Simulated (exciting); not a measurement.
# Ba L₃-edge absorption of Ba2ZnN2, all-electron BSE, part 3 of 3

How far do the exchange and direct terms reshape the Ba L₃ edge of Ba2ZnN2?

exciting sodium; X-ray absorption, core-level Bethe-Salpeter equation, exchange and statically screened direct term, Tamm-Dancoff, all-electron LAPW+lo LDA.

So far. Step 5 (Independent particles): Maxima (height): 7.6 eV (0.85) and 17.5 eV (0.46). The spectrum differs from the singlet run by 51 % r.m.s. Moving the earlier curve by +3.7 eV leaves 18 %. The highest maximum lies at 7.6 eV (0.85), against 2.8 eV (1.00). Step 6 (Exchange alone): Maxima (height): 7.6 eV (0.85) and 17.5 eV (0.46). The spectrum is that of the independent-particle run within 1 %.

### Step 8. Local-field cutoff

Changed against the first singlet run: cutoff of the screened term (bohr⁻¹) from 3 to 4.

The input, input.xml:

```
<input>
  <title>Ba2ZnN2</title>
  <structure speciespath="." autormt="false" epslat="1.0e-5">
    <crystal>
      <basevect>-3.9230714340 3.9230714340 12.3351872762</basevect>
      <basevect>3.9230714340 -3.9230714340 12.3351872762</basevect>
      <basevect>3.9230714340 3.9230714340 -12.3351872762</basevect>
    </crystal>
    <species speciesfile="Ba.xml" rmt="2.153">
      <atom coord="0.6557000000 0.6557000000 0.0000000000"/>
      <atom coord="0.3443000000 0.3443000000 0.0000000000"/>
    </species>
    <species speciesfile="Zn.xml" rmt="1.957">
      <atom coord="0.0000000000 0.0000000000 0.0000000000"/>
    </species>
    <species speciesfile="N.xml" rmt="1.419">
      <atom coord="0.8589000000 0.8589000000 0.0000000000"/>
      <atom coord="0.1411000000 0.1411000000 0.0000000000"/>
    </species>
  </structure>
  <groundstate do="skip" xctype="LDA_PW" ngridk="3 3 4" rgkmax="7" gmaxvr="15" nempty="8" swidth="0.001" maxscl="100" epsengy="1e-5"/>
  <xs xstype="BSE" ngridk="2 2 3" ngridq="2 2 3" vkloff="0.097 0.273 0.493" rgkmax="7" nempty="66" gqmax="4" lmaxapwwf="5" lmaxemat="3" broad="0.06100" tevout="true">
    <energywindow intv="188.856 190.473" points="439"/>
    <screening screentype="full" nempty="94"/>
    <BSE xas="true" xasspecies="1" xasatom="1" xasedge="L3" bsetype="singlet" nstlxas="1 62"/>
    <qpointset>
      <qpoint>0 0 0</qpoint>
    </qpointset>
    <plan>
      <doonly task="xsgeneigvec"/>
      <doonly task="screen"/>
      <doonly task="scrcoulint"/>
    </plan>
  </xs>
</input>
```

The input, input.xml for the exchange start (cutoff and plan only):

```
  gqmax="2"
  <plan>
    <doonly task="exccoulint"/>
  </plan>
```

The input, input.xml for the last start (plan only):

```
  <plan>
    <doonly task="bse"/>
  </plan>
```

Command:

```
> OMP_NUM_THREADS=1 mpirun -n 4 exciting
> OMP_NUM_THREADS=1 mpirun -n 4 exciting
> OMP_NUM_THREADS=4 exciting
```

Numbers of over 12 decimals in the logs are rounded to 6 here.

The log of the run:

```text
| EXCITING SODIUM started for task xsgeneigvec ( 301)                          =
One-shot GS runs for BSE calculations
One-shot GS runs for k+qmt/2 grids
Info(xsgeneigvec): Generating eigenvectors for Q-point      1
Info(xsgeneigvec): Generation of eigenvectors finished
| EXCITING SODIUM started for task screen ( 430)                               =
Info(screenlauncher): Calculating screening for unshifted q-grid.
Info(screenlauncher): Number of q points:       6
Info(screenlauncher): lowest (partially)  unoccupied state:     35
[...]
Info(setup_bse_block): Setting up RR part of hamiltonian
Info(setup_bse_block): Singlet spin state
Info(bse): Diagonalizing RR Hamiltonian (TDA)
Info(bse): Invoking Lapack routine ZHEEVR
      2976 eigen solutions found in the interval:
         i1=       1 i2=    2976
Info(bse): Writing excition energies and oscillator strengths to text file.
Info(makespectrum_dist): Making spectrum using formula for coupling with time reversed AR basis.
Info(makespectrum_dist): Using formalism for vanishing momentum transfer.
Info(writederived): Writing quantities derived from the macroscopic dielectric function.
Info(bselauncher): Spectrum finished for iqmt=  1
Info(bselauncher): All done for BSE type singlet
```

Run time: 26 min. Hardware: 4 MPI ranks of Intel Xeon at 2.70GHz, shared host.

The spectrum differs from the singlet run by 7 % r.m.s. The highest maximum lies at 2.5 eV (1.03), against 2.8 eV (1.00). The first bright state moves from -0.38 to -0.42 eV. The kernels miss the short-range part of the Coulomb interaction, its components above their cutoff.

```
E (eV)  first run  this run
 -11.0       0.03      0.03
 -10.0       0.03      0.04
  -9.0       0.04      0.04
  -8.0       0.05      0.05
  -7.0       0.06      0.06
  -6.0       0.07      0.08
  -5.0       0.10      0.10
  -4.0       0.13      0.14
  -3.0       0.18      0.20
  -2.0       0.28      0.31
  -1.0       0.45      0.52
   0.0       0.68      0.77
   1.0       0.84      0.92
   2.0       0.96      1.01
   3.0       1.00      1.01
   4.0       0.91      0.88
   5.0       0.78      0.74
   6.0       0.67      0.63
   7.0       0.58      0.54
   8.0       0.47      0.44
   9.0       0.37      0.35
  10.0       0.31      0.30
  11.0       0.29      0.28
  12.0       0.29      0.28
  13.0       0.30      0.29
  14.0       0.32      0.31
  15.0       0.35      0.34
  16.0       0.36      0.35
  17.0       0.35      0.34
  18.0       0.33      0.31
  19.0       0.31      0.30
  20.0       0.32      0.30
  21.0       0.32      0.31
  22.0       0.31      0.30
  23.0       0.29      0.28
```

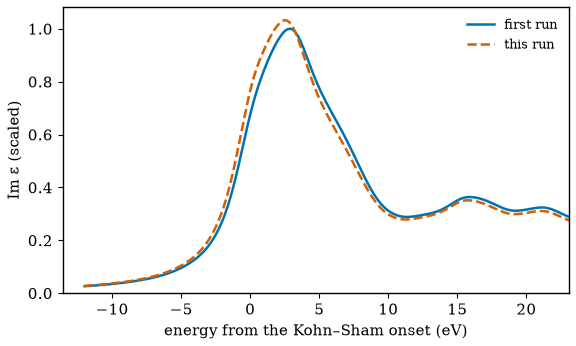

This run beside the first singlet run.

### Step 9. From independent particles to the full kernel

```
  level  curve passes 0.15 (eV)  highest maximum (eV)  its height
     IP                    -0.5                   7.6        0.85
    RPA                    -0.5                   7.6        0.85
singlet                    -3.5                   2.8        1.00
```

```
E (eV)    IP   RPA  singlet
 -11.0  0.02  0.02     0.03
 -10.0  0.02  0.02     0.03
  -9.0  0.02  0.02     0.04
  -8.0  0.03  0.03     0.05
  -7.0  0.03  0.03     0.06
  -6.0  0.04  0.04     0.07
  -5.0  0.04  0.04     0.10
  -4.0  0.05  0.05     0.13
  -3.0  0.07  0.07     0.18
  -2.0  0.09  0.09     0.28
  -1.0  0.12  0.12     0.45
   0.0  0.18  0.18     0.68
   1.0  0.26  0.26     0.84
   2.0  0.37  0.37     0.96
   3.0  0.49  0.49     1.00
   4.0  0.61  0.61     0.91
   5.0  0.72  0.72     0.78
   6.0  0.79  0.79     0.67
   7.0  0.84  0.84     0.58
   8.0  0.84  0.84     0.47
   9.0  0.72  0.72     0.37
  10.0  0.55  0.55     0.31
  11.0  0.44  0.44     0.29
  12.0  0.38  0.38     0.29
  13.0  0.37  0.37     0.30
  14.0  0.37  0.37     0.32
  15.0  0.39  0.39     0.35
  16.0  0.43  0.43     0.36
  17.0  0.45  0.45     0.35
  18.0  0.45  0.45     0.33
  19.0  0.43  0.43     0.31
  20.0  0.41  0.41     0.32
  21.0  0.41  0.41     0.32
  22.0  0.43  0.43     0.31
  23.0  0.42  0.42     0.29
```

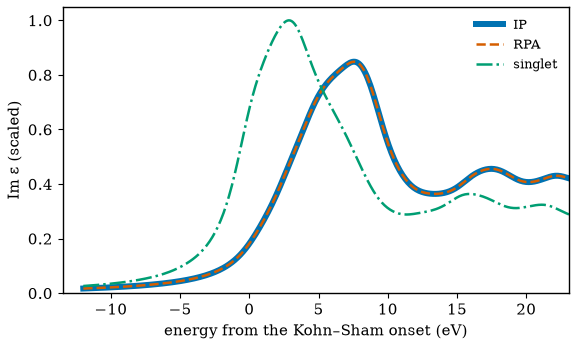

The spectrum at each level.

### Step 10. Summary of results

```
absorber and edge   : Ba L₃, atom 1
surroundings        : 1 N at 2.65 Å and 4 N at 2.94 Å (distorted square pyramidal, site symmetry 4mm)
first bright state  : -0.38 eV from the Kohn–Sham onset, on this mesh
highest maximum     : 2.8 eV
cost of the BSE run : 29 min on 4 MPI ranks of Intel Xeon at 2.70GHz, shared host; the last task ran on as many threads
```

**Reading.** Is a core exciton bound? Undecided on this mesh: the first bright state (over 5 % of the brightest) lies at -0.38 eV from the Kohn–Sham onset and at -0.52 eV from the lowest bare transition of its own mesh; weaker or dark states reach down to -4.39 eV. Changing the half width (eV) from 1.66 to 0.41 alters the spectrum by 32 % r.m.s. Changing the cutoff of the screened term (bohr⁻¹) from 3 to 4 alters the spectrum by 7 % r.m.s. Exchange alone changes the independent-particle spectrum by 0.0 % r.m.s. With 12 k points the binding energies are rough, and fine structure above the first lines is partly noise of the mesh. Exchange and the short-range direct term aren't converged in the kernel cutoff. The zero comes from the unshifted 3×3×4 ground-state mesh; it is exact only where the band minimum lies on that mesh. The conduction states carry no spin here, so the exchange coupling to the spinor core hole is only partly held. This core level is treated alone, with no coupling to its spin–orbit partner. The Kohn–Sham onset, 5151 eV, is no photon energy (tabulated edge of the element: 5247 eV): the scale needs a rigid shift. Bands and screening come from semilocal DFT, whose small gap overscreens. Vibrations and energy-dependent lifetimes are left out. The structure is a published determination, not relaxed.

[Banner, clock and machine lines of the logs are left out without a mark of their own.]

[Logs are printed without paths, hosts, clocks, repeated set-up lines and the standing remarks that a program may print on its own settings, such as how far it seeks lower states.]

[Hosts, paths, dates, database ids (printed as entryN), source tags and the programs' standing remarks are cut or masked in the printed files.]
